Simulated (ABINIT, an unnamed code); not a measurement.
# Quasiparticle gap of RbBr (Fm-3m) in ABINIT, part 2 of 2

Wanted: ground state, empty states, screening and self-energy for RbBr (Fm-3m).

ABINIT 10.8.3; PBE and many-body steps on it, plane waves. Known limits of the many-body steps: not at the basis limit; no spin-orbit coupling.

So far. Step 2 (Ground state): The gap is direct, at Γ. Step 3 (Bands along the symmetry lines): The gap is 4.364 eV, as in the run before at this level.

The database entry behind the starting cell differs from later determinations by our own check (about 0.5 % short), so it need not match the best structure at ambient conditions.

## 4. Empty states on the mesh, 4×4×4 mesh, 1478 bands

Level of this step: DFT, PBE, plane waves, norm-conserving pseudopotentials (ABINIT).

The sums over transitions need many empty states on a uniform mesh; this step solves for them.

run.abi

```
acell 3*1.0 Angstrom
rprim 
  0.000000000000 3.427000000000 3.427000000000
  3.427000000000 0.000000000000 3.427000000000
  3.427000000000 3.427000000000 -0.000000000000
ntypat 2
znucl 37 35
natom 2
typat 1 2
xred 
  0.000000000000 0.000000000000 0.000000000000
  0.500000000000 0.500000000000 0.500000000000
pp_dirpath "pseudos"
pseudos "Rb.upf, Br.upf"
ecut 19
ngkpt 4 4 4
nshiftk 1
shiftk 0 0 0
kptopt 1
chksymbreak 0
irdden 1
istwfk *1
nband 1478
prtvol 0
optdriver 6
gwr_task "HDIAGO"
paral_kgb 0
occopt 1
indata_prefix "in"
outdata_prefix "out"
tmpdata_prefix "tmp"
```

Started as:

```bash
$ OMP_NUM_THREADS=1 mpirun -n 4 abinit run.abi > log
```

Numbers of over 12 decimals in the logs are rounded to 6 here.

The log of the run:

```text
[banner, memory and clock lines left out]
.Version 10.8.3 of ABINIT. v10.8.2 released Aug 2026.

 Symmetries : space group Fm -3 m (#225); Bravais cF (face-center cubic)
[... echo of the input left out ...]
== DATASET  1 ==================================================================
-   mpi_nproc: 4, omp_nthreads: 1 (-1 if OMP is not activated)

--- !DatasetInfo
iteration_state: {dtset: 1, }
dimensions: {natom: 2, nkpt: 8, mband: 1478, nsppol: 1, nspinor: 1, nspden: 1, mpw: 2180, }
cutoff_energies: {ecut:  19.0, pawecutdg:  -1.0, }
electrons: {nelect:   1.60000000E+01, charge:   0.00000000E+00, occopt:   1.00000000E+00, tsmear:   1.00000000E-02, }

.Using double precision arithmetic; gwpc =  8

- Reading GS density from: in_DEN

--- Pseudopotential description ------------------------------------------------
- Rb Generated using ONCVPSP code by D. R. Hamann
- 37.00000   9.00000  171031                  znucl, zion, pspdat
12 -101130 2 -1 2308                          pspcod,pspxc,lmax,lloc,mmax
     nproj     2     2     2
  pspatm : epsatm=   34.45470878
         --- l  ekb(1:nproj) -->
             0    8.246201   -0.469081
             1    3.243116   -0.369397
             2   -1.026759    0.985281
 pspatm: atomic psp has been read  and splines computed

- Br Generated using ONCVPSP code by D. R. Hamann
- 35.00000   7.00000  171031                  znucl, zion, pspdat
12 -101130 2 -1 1098                          pspcod,pspxc,lmax,lloc,mmax
     nproj     2     2     2
  pspatm : epsatm=   11.64859065
         --- l  ekb(1:nproj) -->
             0    8.455549    0.878460
             1    5.292495    0.880691
             2    2.589748    0.385882
 pspatm: atomic psp has been read  and splines computed

   7.37652791E+02                                ecore*ucvol(ha*bohr**3)

 Total charge density [el/Bohr^3]
)     Maximum=    3.1531E-01  at reduced coord.    0.1111    0.8889    0.9722
)     Minimum=    6.3750E-04  at reduced coord.    0.2500    0.2500    0.2500
   Integrated=    1.6000E+01

 === KS gaps after direct diagonalization ===
 Direct band gap semiconductor
 Fundamental gap:     4.364 (eV)
   VBM:    -1.042 (eV) at k: [ 0.0000E+00,  0.0000E+00,  0.0000E+00]
   CBM:     3.322 (eV) at k: [ 0.0000E+00,  0.0000E+00,  0.0000E+00]
 Direct gap:         4.364 (eV) at k: [ 0.0000E+00,  0.0000E+00,  0.0000E+00]

== END DATASET(S) ==============================================================

 -outvars: echo values of variables after computation  --------
           etotal      0.0000000000E+00
            nband        1478
             nkpt           8
          spgroup         225
 [... the other variables as echoed above ...]

 Calculation completed.
```

Numbers from this step:

| Quantity | Value |
| --- | --- |
| gap | 4.364 eV |
| k of the valence top | 0, 0, 0 |
| k of the conduction bottom | 0, 0, 0 |
| least direct gap | 4.364 eV |
| k points computed | 8 |
| lowest point of the top converged band, above the valence top | 394.4428 eV |

On this mesh the gap is 4.364 eV.

## 5. Screening, 4×4×4 mesh, 604 bands, screening to 283 eV

The RPA dielectric matrix is built and inverted for each q.

This step: RPA screening on PBE, plane waves, norm-conserving pseudopotentials.

Changes to run.abi since step 4:

```diff
@@ -20,10 +20,11 @@
 chksymbreak 0
-irdden 1
 istwfk *1
-nband 1478
-prtvol 0
-optdriver 6
-gwr_task "HDIAGO"
-paral_kgb 0
 occopt 1
+irdwfk 1
+optdriver 3
+nband 604
+ecuteps 10.4
+inclvkb 2
+awtr 1
+symchi 1
 indata_prefix "in"
```

The log of the run:

```text
.Version 10.8.3 of ABINIT. v10.8.2 released Aug 2026.

 Symmetries : space group Fm -3 m (#225); Bravais cF (face-center cubic)
[... echo of the input left out ...]
== DATASET  1 ==================================================================
-   mpi_nproc: 4, omp_nthreads: 1 (-1 if OMP is not activated)

--- !DatasetInfo
iteration_state: {dtset: 1, }
dimensions: {natom: 2, nkpt: 8, mband: 604, nsppol: 1, nspinor: 1, nspden: 1, mpw: 2180, }
cutoff_energies: {ecut:  19.0, pawecutdg:  -1.0, }
electrons: {nelect:   1.60000000E+01, charge:   0.00000000E+00, occopt:   1.00000000E+00, tsmear:   1.00000000E-02, }

 SCREENING: Calculation of the susceptibility and dielectric matrices

 Based on a program developped by R.W. Godby, V. Olevano, G. Onida, and L. Reining.
 Incorporated in ABINIT by V. Olevano, G.-M. Rignanese, and M. Torrent.
.Using double precision arithmetic ; gwpc =  8

[... cell and pseudopotentials left out ...]
--------------------------------------------------------------------------------

 ==== K-mesh for the wavefunctions ====
 Number of points in the irreducible wedge :     8
[... list of points left out ...]
 Together with 48 symmetry operations and time-reversal symmetry
 yields    64 points in the full Brillouin Zone.

 ==== Q-mesh for the screening function ====
 Number of points in the irreducible wedge :     8
[... list of points left out ...]
 Together with 48 symmetry operations and time-reversal symmetry
 yields    64 points in the full Brillouin Zone.

 setmesh: FFT mesh size selected  =    32x   32x   32
          total number of points  =        32768

 vcoul_init : cutoff-mode = AUXILIARY_FUNCTION
 q-points for optical limit:   1
     1)      0.000010    0.000020    0.000030

- screening: taking advantage of time-reversal symmetry
- Maximum band index for partially occupied states nbvw = 8
- Remaining bands to be divided among processors   nbcw = 596
- Number of bands treated by each node ~149

 Number of electrons calculated from density =   16.0000; Expected =   16.0000
 average of density, n =  0.029454
 r_s =    2.0087
 omega_plasma =   16.5551 [eV]

 calculating chi0 at frequencies [eV] :
  1    0.000000E+00    0.000000E+00
  2    0.000000E+00    1.655507E+01

--------------------------------------------------------------------------------
  q-point number  1        q = ( 0.000000, 0.000000, 0.000000) [r.l.u.]
--------------------------------------------------------------------------------
[... chi0 elements left out ...]
 For q-point:  0.000010 0.000020 0.000030
  dielectric constant =   2.3653
  dielectric constant without local fields =   2.8438

  Average fulfillment of the sum rule on Im[epsilon] for q-point    1 :     99.29  [%]
[... wings left out ...]
  q-point number  2        q = ( 0.250000, 0.000000, 0.000000) [r.l.u.]
--------------------------------------------------------------------------------
[... chi0 elements left out ...]
  Average fulfillment of the sum rule on Im[epsilon] for q-point    2 :    100.95  [%]

 [... 6 further q-points ...]
```

This step gave:

```yaml
eps_infinity_with_local_fields_on_this_mesh_along_the_program_s_q_direction: 2.365
the_same_without_local_fields: 2.844
plasma_frequency: 16.56 eV
plane_waves_in_the_screening_matrix: 893
```

Local fields lower ε∞ by 17 %.

## 6. Self-energy, 4×4×4 mesh, 604 bands, screening to 283 eV

The self-energy is evaluated for the states that the input lists, and the levels follow from it, in one-shot runs by the linearised quasiparticle equation.

This step: G0W0 on PBE, plane waves, norm-conserving pseudopotentials.

Changes to run.abi since step 5:

```diff
@@ -23,8 +23,15 @@
 irdwfk 1
-optdriver 3
+optdriver 4
 nband 604
+gwcalctyp 0
+ecutsigx 19
+symsigma 1
+nkptgw 1
+kptgw 
+  0.0000000000 0.0000000000 0.0000000000
+bdgw 
+  6 12
 ecuteps 10.4
-inclvkb 2
-awtr 1
-symchi 1
+irdscr 1
+ppmodel 1
 indata_prefix "in"
```

The log of the run:

```text
.Version 10.8.3 of ABINIT. v10.8.2 released Aug 2026.

 Symmetries : space group Fm -3 m (#225); Bravais cF (face-center cubic)
[... echo of the input left out ...]
== DATASET  1 ==================================================================
-   mpi_nproc: 4, omp_nthreads: 1 (-1 if OMP is not activated)

--- !DatasetInfo
iteration_state: {dtset: 1, }
dimensions: {natom: 2, nkpt: 8, mband: 604, nsppol: 1, nspinor: 1, nspden: 1, mpw: 2180, }
cutoff_energies: {ecut:  19.0, pawecutdg:  -1.0, }
electrons: {nelect:   1.60000000E+01, charge:   0.00000000E+00, occopt:   1.00000000E+00, tsmear:   1.00000000E-02, }

 SIGMA: Calculation of the GW corrections

 Based on a program developped by R.W. Godby, V. Olevano, G. Onida, and L. Reining.
 Incorporated in ABINIT by V. Olevano, G.-M. Rignanese, and M. Torrent.
.Using double precision arithmetic ; gwpc =  8

[... cell and pseudopotentials left out ...]
--------------------------------------------------------------------------------

 ==== K-mesh for the wavefunctions ====
 Number of points in the irreducible wedge :     8
[... list of points left out ...]
 Together with 48 symmetry operations and time-reversal symmetry
 yields    64 points in the full Brillouin Zone.

 ==== Q-mesh for screening function ====
 Number of points in the irreducible wedge :     8
[... list of points left out ...]
 Together with 48 symmetry operations and time-reversal symmetry
 yields    64 points in the full Brillouin Zone.

 vcoul_init : cutoff-mode = AUXILIARY_FUNCTION
 q-points for optical limit:   1
     1)      0.000010    0.000020    0.000030
 setmesh: FFT mesh size selected  =    36x   36x   36
          total number of points  =        46656

 Number of electrons calculated from density =   16.0000; Expected =   16.0000
 average of density, n =  0.029454
 r_s =    2.0087
 omega_plasma =   16.5551 [eV]

 === KS Band Gaps ===
  >>>> For spin  1
   Minimum direct gap =   4.3636 [eV], located at k-point      :   0.0000  0.0000  0.0000
   Fundamental gap    =   4.3636 [eV], Top of valence bands at :   0.0000  0.0000  0.0000
                                       Bottom of conduction at :   0.0000  0.0000  0.0000
 SIGMA fundamental parameters:
 PLASMON POLE MODEL  1
 number of plane-waves for SigmaX                 2109
 number of plane-waves for SigmaC and W            893
 number of plane-waves for wavefunctions          2109
 number of bands                                   604
 number of independent spin polarizations            1
 number of spinorial components                      1
 number of k-points in IBZ                           8
 number of q-points in IBZ                           8
 number of symmetry operations                      48
 number of k-points in BZ                           64
 number of q-points in BZ                           64
 number of frequencies for dSigma/dE                 9
 frequency step for dSigma/dE [eV]                0.25
 number of omega for Sigma on real axis              0
 max omega for Sigma on real axis  [eV]           0.00
 zcut for avoiding poles [eV]                     0.10

 EPSILON^-1 parameters (SCR file):
 dimension of the eps^-1 matrix on file            893
 dimension of the eps^-1 matrix used               893
 number of plane-waves for wavefunctions          2109
 number of bands                                   604
 number of q-points in IBZ                           8
 number of frequencies                               2
 number of real frequencies                          1
 number of imag frequencies                          1

 matrix elements of self-energy operator (all in [eV])

 Perturbative Calculation

--- !SelfEnergy_ee
iteration_state: {dtset: 1, }
kpoint     : [   0.000,    0.000,    0.000, ]
spin       : 1
KS_gap     :    4.364
QP_gap     :    6.888
Delta_QP_KS:    2.524
data: !SigmaeeData |
     Band     E0 <VxcDFT>   SigX SigC(E0)      Z dSigC/dE  Sig(E)    E-E0       E
        6  -1.042 -12.668 -16.491   1.353   0.811  -0.233 -14.672  -2.003  -3.045
        7  -1.042 -12.668 -16.491   1.353   0.811  -0.233 -14.672  -2.003  -3.045
        8  -1.042 -12.668 -16.491   1.353   0.811  -0.233 -14.672  -2.003  -3.045
        9   3.322  -6.375  -2.894  -2.880   0.867  -0.153  -5.854   0.521   3.843
       10   6.243  -7.381  -3.248  -3.002   0.862  -0.160  -6.406   0.974   7.218
       11   6.243  -7.381  -3.248  -3.002   0.862  -0.160  -6.406   0.974   7.218
       12   6.243  -7.381  -3.248  -3.002   0.862  -0.160  -6.406   0.974   7.218

== END DATASET(S) ==============================================================
================================================================================

 -outvars: echo values of variables after computation  --------
           etotal      0.0000000000E+00
            nband         604
             nkpt           8
          spgroup         225
 [... the other variables as echoed above ...]

 Calculation completed.
```

Numbers from this step:

```yaml
g0w0_gap_on_the_points_computed: 6.888 eV
starting_gap_on_the_mesh: 4.364 eV
k_of_the_valence_top: 0, 0, 0
k_of_the_conduction_bottom: 0, 0, 0
z_at_the_valence_top: 0.811
z_at_the_conduction_bottom: 0.867
least_direct_g0w0_gap_on_the_computed_points: 6.888 eV
```

The gap on the mesh goes from 4.36 eV to 6.89 eV, a correction of +2.52 eV.

Limits: finite bands, cutoff and mesh; no spin-orbit coupling. v1 is the top filled band, c1 the lowest empty one. Levels before and after the correction, in eV, zero at the valence-band top of each column:

```
           conduction bottom  valence top
Kohn-Sham               4.36         0.00
     G0W0               6.89         0.00
```

```
             level  energy (eV)
Kohn-Sham  Γ v3-v1        0.000
Kohn-Sham     Γ c1        4.364
Kohn-Sham  Γ c2-c4        7.285
     G0W0  Γ v3-v1        0.000
     G0W0     Γ c1        6.888
     G0W0  Γ c2-c4       10.263
```

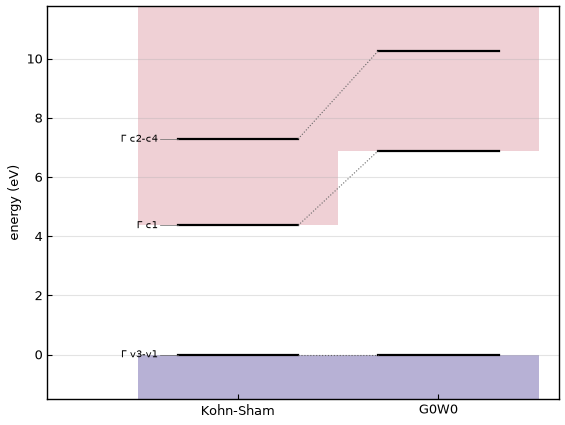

Levels before and after the correction. Shaded: valence and conduction bands.

## 8. Summary of results

| Property | Result |
| --- | --- |
| PBE gap | 4.36 eV, direct |
| G0W0 gap on the mesh | 6.89 eV |
| GW settings | 4×4×4 mesh, 604 bands, screening to 283 eV, Godby-Needs plasmon pole |
| known limits | not at the basis limit; no spin-orbit coupling |

G0W0 moves the gap on the mesh from 4.36 eV to 6.89 eV (+2.52 eV), with Z of 0.81 and 0.87 at the edges. Local fields lower the RPA ε∞ on this mesh from 2.84 to 2.37. Only 1 of the mesh's irreducible points was corrected, so a valley elsewhere could overtake. The dearest step here is «screening». Bands and cutoff are finite, so the gap is not at the basis limit. The miss can reach some tenths of an eV and take either sign; the mesh is an error of its own. In the G0W0 run levels were corrected at 1 k point alone, so a gap called «on the mesh» is the least over those, and an edge elsewhere would be missed. The many-body steps are scalar-relativistic: spin-orbit coupling is not in them.

[Paths, hosts, dates, memory and timing lines, banners, echoed tables and standing remarks are left out of the program output.]

[Logs are printed without paths, hosts, clocks, repeated set-up lines and the standing remarks that a program may print on its own settings, such as how far it seeks lower states.]

[Runs of the session that timed out or met a known fault of the program may be left out.]

[Hosts, paths, dates, database ids (printed as entryN), source tags and the programs' standing remarks are cut or masked in the printed files.]

[G0W0 gaps are taken among the corrected bands and points alone; a level outside them can change the order at an edge.]

[Where the unnamed code stands beside ABINIT at settings called matched, ABINIT's density can come from a denser mesh and the files from another edition; pairs whose starting gaps differed by over 0.03 eV were left out, so agreement reads better than it is.]
